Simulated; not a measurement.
# Relaxation around Ga on the Sr site in SrO

Ga on the Sr site in SrO, a crystal with space group Fm3̄m: charge state −1, in a supercell of 54 atoms. The atoms were relaxed with r²SCAN.

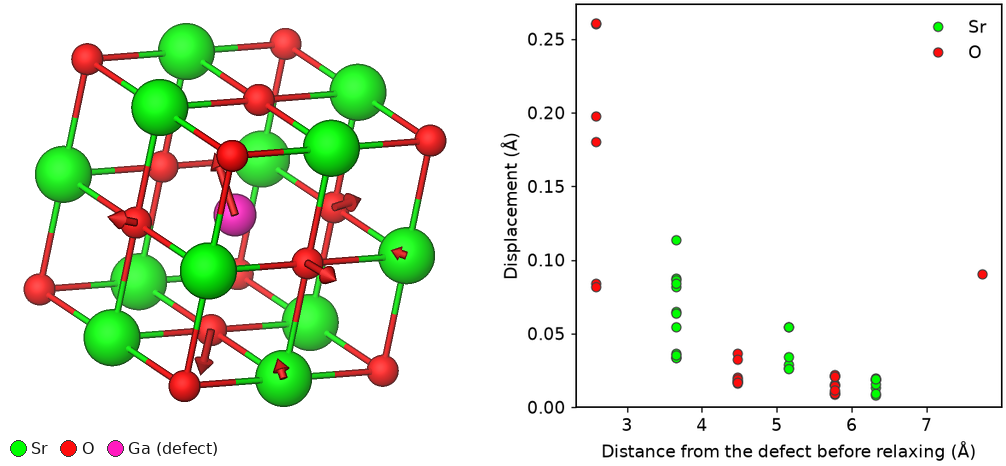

Left: the surroundings of the defect before relaxing, with arrows 4 times as long as the displacements. Right: how far each other atom moves.

The nearest neighbours of the Ga atom are six O. Some of them move toward it and others away: O from 2.58 Å to 2.30–3.10 Å. Ga itself leaves the site's centre by 0.35 Å. The largest displacement of another atom is 0.26 Å; beyond 5.5 Å, half the shortest distance between a defect and its periodic image, no atom moves by more than 0.10 Å.

The run (relaxation of atoms, r2SCAN, Sr26GaO27, 54 atoms, charge -1, k-mesh 1×1×1, cutoff 500 eV) took 5 min on 4 threads of Arm Neoverse V1, shared host.
